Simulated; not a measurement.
# BeSiH (quartet): one geometry, many settings at angle Be2–Si1–H3 = 125.1°

What do other methods and options give for BeSiH (quartet) at this geometry, and how long do they take?

The runs use an electronic-structure code, Gaussian basis; the settings change from run to run.

11 further runs of the same task are left out: 8 that didn't finish, 3 set aside as unsound or not needed. Runs told in other sessions of the task aren't counted.

### Step 1. The system

The geometry derives from a PBE0/def2-TZVP stationary point (not a proven minimum). One angle is set to the value named; bond lengths are kept.

3 atoms, charge 0, spin multiplicity 4.

Atoms are counted from 1 here; the program's logs count them from 0.

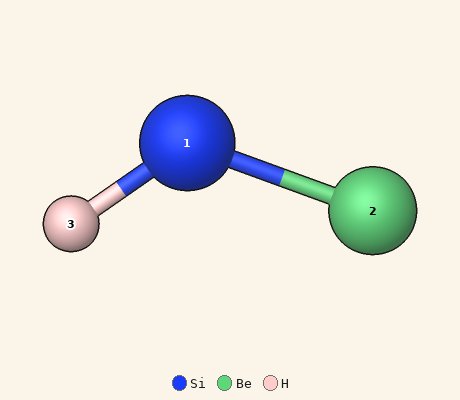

The structure; silicon blue, beryllium green, hydrogen pink; atoms are numbered from 1 in the order of the file.

### Step 2. NEVPT2(9,7)/6-31G

in.yaml

```yaml
crystal:
  periodic: [false, false, false]
  atoms:
    - {symbol: Si, position_ang: [-0.244837, 0.000000, 0.401424]}
    - {symbol: Be, position_ang: [0.713620, 0.000000, -1.443686]}
    - {symbol: H, position_ang: [0.441599, 0.000000, 1.722872]}
basis:
  gaussian: {orbitals: 6-31G}
magnetization: {spin_polarized: false, initial_magnetization: 3}
correlation: {method: sc_nevpt2, electrons: all, active_space: {window: {electrons: 9, orbitals: 7}}}
```

On the command line:

```
> dft run in.yaml --threads 1 --pin off --events-out ev --progress --plain --max-ram 2393MiB
```

Log:

```text
Functional definition: HF
  name "HF"
  cite "Fock, Z. Phys. 61, 126 (1930) doi:10.1007/BF01340294"
  parent pbe
  exchange = exact_x
  correlation = 0
297 factors; integrals over basis functions are off by at most 2.3e-4 eV
mean field evaluation 1: about -8271.0622 eV, gradient 7.2e0 eV
mean field evaluation 2: about -8271.0681 eV, gradient 7.2e0 eV
mean field evaluation 4: about -8272.2532 eV, gradient 9.0e-1 eV
mean field evaluation 8: about -8272.2722 eV, gradient 4.5e-3 eV
mean field -8272.27215996 eV, -304.0003947309 hartree, gradient 1.6e-6 eV, S^2 3.750000; 0 other end points of the search recorded, 0 dependent functions left out
reference -8272.27215996 eV, -304.0003947309 hartree; 11, 8 occupied and 13, 16 virtual orbitals, 297 factors
state -8272.77979595 eV, -304.0190500096 hartree
state -8272.77979595 eV, -304.0190500096 hartree; corrected -8273.52749642 eV, -304.0465274951 hartree
WARN: 1 active orbitals are nearly empty or full. The corrections depend on them more than the energy does, and are more stable in an active space without them
Total energy: -8273.52749642 eV, -304.0465274951 hartree
```

It took 0.48 s on 1 thread of Arm Neoverse V2, shared host.

From the report: 135 determinants; active occupations 2.00, 2.00, 1.97, 1.00, 1.00, 1.00, 0.03. The report marks this result as in doubt.

### Step 3. CASCI(5,6)/def2-mTZVP

in.yaml

```yaml
crystal:
  periodic: [false, false, false]
  atoms:
    - {symbol: Si, position_ang: [-0.244837, 0.000000, 0.401424]}
    - {symbol: Be, position_ang: [0.713620, 0.000000, -1.443686]}
    - {symbol: H, position_ang: [0.441599, 0.000000, 1.722872]}
basis:
  gaussian: {orbitals: def2-mTZVP}
magnetization: {spin_polarized: false, initial_magnetization: 3}
hamiltonian: {pseudopotentials: {relativity: none}}
correlation: {active_space: {window: {electrons: 5, orbitals: 6}, fixed_orbitals: true, states: [{multiplicity: 4, weights: [1, 0.5, 0.5, 1]}], root: 2}}
output: {forces: true}
```

Same command.

Log:

```text
Functional definition: HF
  name "HF"
  cite "Fock, Z. Phys. 61, 126 (1930) doi:10.1007/BF01340294"
  parent pbe
  exchange = exact_x
  correlation = 0
618 factors; integrals over basis functions are off by at most 2.0e-7 eV
mean field evaluation 1: about -8271.8788 eV, gradient 7.8e0 eV
mean field evaluation 2: about -8271.8835 eV, gradient 7.8e0 eV
mean field evaluation 4: about -8273.1840 eV, gradient 1.2e0 eV
mean field evaluation 8: about -8273.2143 eV, gradient 5.3e-3 eV
mean field -8273.21430589 eV, -304.0350179553 hartree, gradient 8.0e-6 eV, S^2 3.750000; 0 other end points of the search recorded, 0 dependent functions left out
reference -8273.21430589 eV, -304.0350179553 hartree; 11, 8 occupied and 25, 28 virtual orbitals, 618 factors
state -8273.26848444 eV, -304.0370089802 hartree
state -8270.57431044 eV, -303.9379999120 hartree
state -8269.68549832 eV, -303.9053366692 hartree
state -8268.63619123 eV, -303.8667753447 hartree
the calculation of the forces begins
Total energy: -8269.68549832 eV, -303.9053366692 hartree
Atom 0 at    -0.244837     0.000000     0.401424 Å, force    -0.291254     0.000000     1.063818 eV/Å
Atom 1 at     0.713620     0.000000    -1.443686 Å, force     0.476299    -0.000000    -1.445137 eV/Å
Atom 2 at     0.441599     0.000000     1.722872 Å, force    -0.185045     0.000000     0.381319 eV/Å
Dipole moment:    -0.511086    -0.000000     0.824990 e Å
```

Wall time 0.45 s (1 thread of Arm Neoverse V2, shared host).

From the report: 55 determinants; active occupations (of the averaged states) 1.70, 1.22, 0.83, 0.83, 0.40, 0.00.

### Step 4. NEVPT2(7,7)/def2-SVP

in.yaml

```yaml
crystal:
  periodic: [false, false, false]
  atoms:
    - {symbol: Si, position_ang: [-0.244837, 0.000000, 0.401424]}
    - {symbol: Be, position_ang: [0.713620, 0.000000, -1.443686]}
    - {symbol: H, position_ang: [0.441599, 0.000000, 1.722872]}
basis:
  gaussian: {orbitals: def2-SVP}
magnetization: {spin_polarized: false, initial_magnetization: 3}
correlation: {method: sc_nevpt2, electrons: all, active_space: {window: {electrons: 7, orbitals: 7}, states: [{multiplicity: 4, weights: [0.5, 0.5, 0.5, 1]}, {multiplicity: 6, weights: [1]}], root: 2}}
accuracy: high
```

The command is unchanged.

Log:

```text
Functional definition: HF
  name "HF"
  cite "Fock, Z. Phys. 61, 126 (1930) doi:10.1007/BF01340294"
  parent pbe
  exchange = exact_x
  correlation = 0
616 factors; integrals over basis functions are off by at most 3.3e-9 eV
mean field evaluation 1: about -8269.0623 eV, gradient 7.7e0 eV
mean field evaluation 2: about -8269.0696 eV, gradient 7.7e0 eV
mean field evaluation 4: about -8270.2687 eV, gradient 1.1e0 eV
mean field evaluation 8: about -8270.2995 eV, gradient 5.4e-3 eV
mean field evaluation 16: about -8270.2995 eV, gradient 1.3e-8 eV
mean field -8270.29947262 eV, -303.9278998084 hartree, gradient 1.3e-8 eV, S^2 3.750000; 0 other end points of the search recorded, 0 dependent functions left out
reference -8270.29947262 eV, -303.9278998084 hartree; 11, 8 occupied and 21, 24 virtual orbitals, 616 factors
state -8270.47107881 eV, -303.9342062195 hartree
state -8268.47671751 eV, -303.8609147936 hartree
state -8267.79090161 eV, -303.8357115244 hartree
state -8267.74507741 eV, -303.8340275159 hartree
state -8270.47107881 eV, -303.9342062195 hartree; corrected -8272.65359102 eV, -304.0144120640 hartree
state -8268.47671751 eV, -303.8609147936 hartree; corrected -8270.58557131 eV, -303.9384137413 hartree
state -8267.79090161 eV, -303.8357115244 hartree; corrected -8269.82622636 eV, -303.9105083291 hartree
state -8267.74507741 eV, -303.8340275159 hartree; corrected -8269.68178700 eV, -303.9052002805 hartree
state -8265.86836667 eV, -303.7650596684 hartree
state -8265.86836667 eV, -303.7650596684 hartree; corrected -8267.65330772 eV, -303.8306550419 hartree
Total energy: -8269.82622636 eV, -303.9105083291 hartree
```

It took 0.81 s on 1 thread of Arm Neoverse V2, shared host.

From the report: 220 determinants; active occupations (of the averaged states) 1.99, 1.68, 1.00, 0.74, 0.72, 0.71, 0.17.

### Step 5. NEVPT2(11,8)/def2-SVP

in.yaml

```yaml
crystal:
  periodic: [false, false, false]
  atoms:
    - {symbol: Si, position_ang: [-0.244837, 0.000000, 0.401424]}
    - {symbol: Be, position_ang: [0.713620, 0.000000, -1.443686]}
    - {symbol: H, position_ang: [0.441599, 0.000000, 1.722872]}
basis:
  gaussian: {orbitals: def2-SVP}
magnetization: {spin_polarized: false, initial_magnetization: 3}
correlation: {method: sc_nevpt2, electrons: all, active_space: {window: {electrons: 11, orbitals: 8}}}
scf: {lower_state_search: off}
```

The command is unchanged.

Log:

```text
Functional definition: HF
  name "HF"
  cite "Fock, Z. Phys. 61, 126 (1930) doi:10.1007/BF01340294"
  parent pbe
  exchange = exact_x
  correlation = 0
these checks for a lower state are left out or cut short: stability, starts, cluster_reference, orbital_swaps, neighbouring_geometries, increment
347 factors; integrals over basis functions are off by at most 1.0e-3 eV
mean field evaluation 1: about -8269.0030 eV, gradient 7.6e0 eV
mean field evaluation 2: about -8269.0500 eV, gradient 7.7e0 eV
mean field evaluation 4: about -8270.2689 eV, gradient 1.1e0 eV
mean field evaluation 8: about -8270.2979 eV, gradient 1.8e-1 eV
mean field evaluation 16: about -8270.2994 eV, gradient 4.3e-6 eV
mean field -8270.29943940 eV, -303.9278985876 hartree, gradient 4.3e-6 eV, S^2 3.750000; 0 other end points of the search recorded, 0 dependent functions left out
reference -8270.29943940 eV, -303.9278985876 hartree; 11, 8 occupied and 21, 24 virtual orbitals, 347 factors
state -8270.73887188 eV, -303.9440474334 hartree
state -8270.73887188 eV, -303.9440474334 hartree; corrected -8272.32590380 eV, -304.0023697807 hartree
WARN: 2 active orbitals are nearly empty or full. The corrections depend on them more than the energy does, and are more stable in an active space without them
Total energy: -8272.32590380 eV, -304.0023697807 hartree
Checks for a lower state left out: stability, starts, cluster_reference, orbital_swaps, neighbouring_geometries, increment
```

Wall time 1.4 s (1 thread of Arm Neoverse V2, shared host).

From the report: 300 determinants; active occupations 2.00, 2.00, 2.00, 1.97, 1.00, 1.00, 1.00, 0.03. The report marks this result as in doubt.

### Step 6. BCCD on ROHF/6-31G

in.yaml

```yaml
crystal:
  periodic: [false, false, false]
  atoms:
    - {symbol: Si, position_ang: [-0.244837, 0.000000, 0.401424]}
    - {symbol: Be, position_ang: [0.713620, 0.000000, -1.443686]}
    - {symbol: H, position_ang: [0.441599, 0.000000, 1.722872]}
basis:
  gaussian: {orbitals: 6-31G}
magnetization: {spin_polarized: false, initial_magnetization: 3}
correlation: {method: bccd, electrons: outside_noble_gas}
```

Same command.

Log:

```text
Functional definition: HF
  name "HF"
  cite "Fock, Z. Phys. 61, 126 (1930) doi:10.1007/BF01340294"
  parent pbe
  exchange = exact_x
  correlation = 0
297 factors; integrals over basis functions are off by at most 2.3e-4 eV
mean field evaluation 1: about -8271.0622 eV, gradient 7.2e0 eV
mean field evaluation 2: about -8271.0681 eV, gradient 7.2e0 eV
mean field evaluation 4: about -8272.2532 eV, gradient 9.0e-1 eV
mean field evaluation 8: about -8272.2722 eV, gradient 4.5e-3 eV
mean field evaluation 16: about -8272.2654 eV, gradient 2.7e-1 eV
mean field evaluation 32: about -8269.9594 eV, gradient 6.3e-4 eV
mean field evaluation 64: about -8269.9594 eV, gradient 6.2e-4 eV
mean field -8272.27215996 eV, -304.0003947309 hartree, gradient 1.6e-6 eV, S^2 3.750000; 3 other end points of the search recorded, 0 dependent functions left out
determinant -8272.27215996 eV, -304.0003947309 hartree, with singles and doubles -8273.92910902 eV, -304.0612864859 hartree
determinant -8269.95935052 eV, -303.9154005519 hartree, with singles and doubles -8271.71590010 eV, -303.9799525584 hartree
determinant -8269.28403145 eV, -303.8905830338 hartree, with singles and doubles -8271.03666681 eV, -303.9549911952 hartree
determinant -8269.14198838 eV, -303.8853630472 hartree, with singles and doubles -8270.63170737 eV, -303.9401092104 hartree
6 core orbitals not correlated: weight in the atoms' cores, before any rotation towards them, 1.000 or more for the frozen orbitals, at most 0.000 for the correlated occupied ones
reference -8272.27215996 eV, -304.0003947309 hartree; 5, 2 occupied and 13, 16 virtual orbitals, 297 factors
second order -1.10761517 eV of doubles, -0.03861660 eV of singles
cycle   1  -1.65670827 eV  change    2.4e-4 eV  update   7.1e-3
cycle   2  -1.65389970 eV  change    2.8e-3 eV  update   1.9e-3
cycle   3  -1.65312003 eV  change    7.8e-4 eV  update   9.0e-4
cycle   4  -1.65305946 eV  change    6.1e-5 eV  update   3.7e-4
cycle   5  -1.65306626 eV  change   -6.8e-6 eV  update   1.7e-4
cycle   6  -1.65305759 eV  change    8.7e-6 eV  update   7.8e-5
cycle   7  -1.65306927 eV  change   -1.2e-5 eV  update   3.5e-5
cycle   8  -1.65307323 eV  change   -4.0e-6 eV  update   1.5e-5
cycle   9  -1.65306985 eV  change    3.4e-6 eV  update   6.4e-6
Total energy: -8273.92522981 eV, -304.0611439275 hartree
```

Wall time 0.45 s (1 thread of Arm Neoverse V2, shared host).

From the report: correlation -1.6531 eV; largest double amplitude 0.04.

### Step 7. CASCI(5,4)/STO-3G

Changes to in.yaml since step 6:

```diff
@@ -7,4 +7,4 @@
 basis:
-  gaussian: {orbitals: 6-31G}
+  gaussian: {orbitals: STO-3G}
 magnetization: {spin_polarized: false, initial_magnetization: 3}
-correlation: {method: bccd, electrons: outside_noble_gas}
+correlation: {active_space: {window: {electrons: 5, orbitals: 4}, fixed_orbitals: true}}
```

Same command.

Log:

```text
Functional definition: HF
  name "HF"
  cite "Fock, Z. Phys. 61, 126 (1930) doi:10.1007/BF01340294"
  parent pbe
  exchange = exact_x
  correlation = 0
165 factors; integrals over basis functions are off by at most 2.8e-4 eV
mean field evaluation 1: about -8174.4008 eV, gradient 9.6e0 eV
mean field evaluation 2: about -8174.6141 eV, gradient 9.4e0 eV
mean field evaluation 4: about -8176.5180 eV, gradient 1.9e0 eV
mean field evaluation 8: about -8176.6057 eV, gradient 1.9e-1 eV
mean field evaluation 16: about -8171.4896 eV, gradient 8.5e0 eV
mean field evaluation 32: about -8176.6076 eV, gradient 2.6e-6 eV
mean field -8176.60756303 eV, -300.4847856377 hartree, gradient 2.6e-6 eV, S^2 3.750000; 1 other end points of the search recorded, 0 dependent functions left out
reference -8176.60756303 eV, -300.4847856377 hartree; 11, 8 occupied and 4, 7 virtual orbitals, 165 factors
state -8176.60756303 eV, -300.4847856377 hartree
Total energy: -8176.60756303 eV, -300.4847856377 hartree
```

It took 0.09 s on 1 thread of Arm Neoverse V2, shared host.

From the report: 3 determinants; active occupations 2.00, 1.00, 1.00, 1.00. With so small a space the active step adds no correlation: the energy is the mean field's.

### Step 8. MP2 on UHF/def2-SVP

in.yaml

```yaml
crystal:
  periodic: [false, false, false]
  atoms:
    - {symbol: Si, position_ang: [-0.244837, 0.000000, 0.401424]}
    - {symbol: Be, position_ang: [0.713620, 0.000000, -1.443686]}
    - {symbol: H, position_ang: [0.441599, 0.000000, 1.722872]}
basis:
  gaussian: {orbitals: def2-SVP}
magnetization: {spin_polarized: true, initial_magnetization: 3}
correlation: {method: mp2, electrons: outside_noble_gas}
accuracy: high
```

Same command.

Log:

```text
Functional definition: HF
  name "HF"
  cite "Fock, Z. Phys. 61, 126 (1930) doi:10.1007/BF01340294"
  parent pbe
  exchange = exact_x
  correlation = 0
616 factors; integrals over basis functions are off by at most 3.3e-9 eV
mean field evaluation 1: about -8269.0630 eV, gradient 7.1e0 eV
mean field evaluation 2: about -8269.0690 eV, gradient 7.1e0 eV
mean field evaluation 4: about -8270.3637 eV, gradient 1.1e0 eV
mean field evaluation 8: about -8270.4107 eV, gradient 4.1e-2 eV
mean field evaluation 16: about -8270.4089 eV, gradient 1.4e-8 eV
mean field -8270.40889840 eV, -303.9319211317 hartree, gradient 1.4e-8 eV, S^2 3.772475; 0 other end points of the search recorded, 0 dependent functions left out
6 core orbitals not correlated: weight in the atoms' cores, before any rotation towards them, 1.000 or more for the frozen orbitals, at most 0.000 for the correlated occupied ones
reference -8270.40889840 eV, -303.9319211317 hartree; 5, 2 occupied and 21, 24 virtual orbitals, 616 factors
second order -2.04135562 eV of doubles, -0.00000000 eV of singles
Total energy: -8272.45025402 eV, -304.0069395672 hartree
```

It took 0.21 s on 1 thread of Arm Neoverse V2, shared host.

From the report: ⟨S²⟩ of the determinant 3.772 (pure quartet: 3.75).

### Step 9. CASCI(5,7)/6-31G

in.yaml

```yaml
crystal:
  periodic: [false, false, false]
  atoms:
    - {symbol: Si, position_ang: [-0.244837, 0.000000, 0.401424]}
    - {symbol: Be, position_ang: [0.713620, 0.000000, -1.443686]}
    - {symbol: H, position_ang: [0.441599, 0.000000, 1.722872]}
basis:
  gaussian: {orbitals: 6-31G}
magnetization: {spin_polarized: false, initial_magnetization: 3}
correlation: {active_space: {window: {electrons: 5, orbitals: 7}, fixed_orbitals: true}}
output: {forces: true}
```

Launched as before.

Log:

```text
Functional definition: HF
  name "HF"
  cite "Fock, Z. Phys. 61, 126 (1930) doi:10.1007/BF01340294"
  parent pbe
  exchange = exact_x
  correlation = 0
297 factors; integrals over basis functions are off by at most 2.3e-4 eV
mean field evaluation 1: about -8271.0622 eV, gradient 7.2e0 eV
mean field evaluation 2: about -8271.0681 eV, gradient 7.2e0 eV
mean field evaluation 4: about -8272.2532 eV, gradient 9.0e-1 eV
mean field evaluation 8: about -8272.2722 eV, gradient 4.5e-3 eV
mean field -8272.27215996 eV, -304.0003947309 hartree, gradient 1.6e-6 eV, S^2 3.750000; 0 other end points of the search recorded, 0 dependent functions left out
reference -8272.27215996 eV, -304.0003947309 hartree; 11, 8 occupied and 13, 16 virtual orbitals, 297 factors
state -8272.45609484 eV, -304.0071542133 hartree
the calculation of the forces begins
Total energy: -8272.45609484 eV, -304.0071542133 hartree
Atom 0 at    -0.244837     0.000000     0.401424 Å, force    -0.121160    -0.000000     0.703529 eV/Å
Atom 1 at     0.713620     0.000000    -1.443686 Å, force     0.294227     0.000000    -1.061140 eV/Å
Atom 2 at     0.441599     0.000000     1.722872 Å, force    -0.173067    -0.000000     0.357611 eV/Å
Dipole moment:     0.003837    -0.000000     0.014441 e Å
```

Wall time 0.21 s (1 thread of Arm Neoverse V2, shared host).

From the report: 130 determinants; active occupations 1.99, 1.00, 1.00, 1.00, 0.01, 0.01, 0.00.

[end of part 1 of 2]
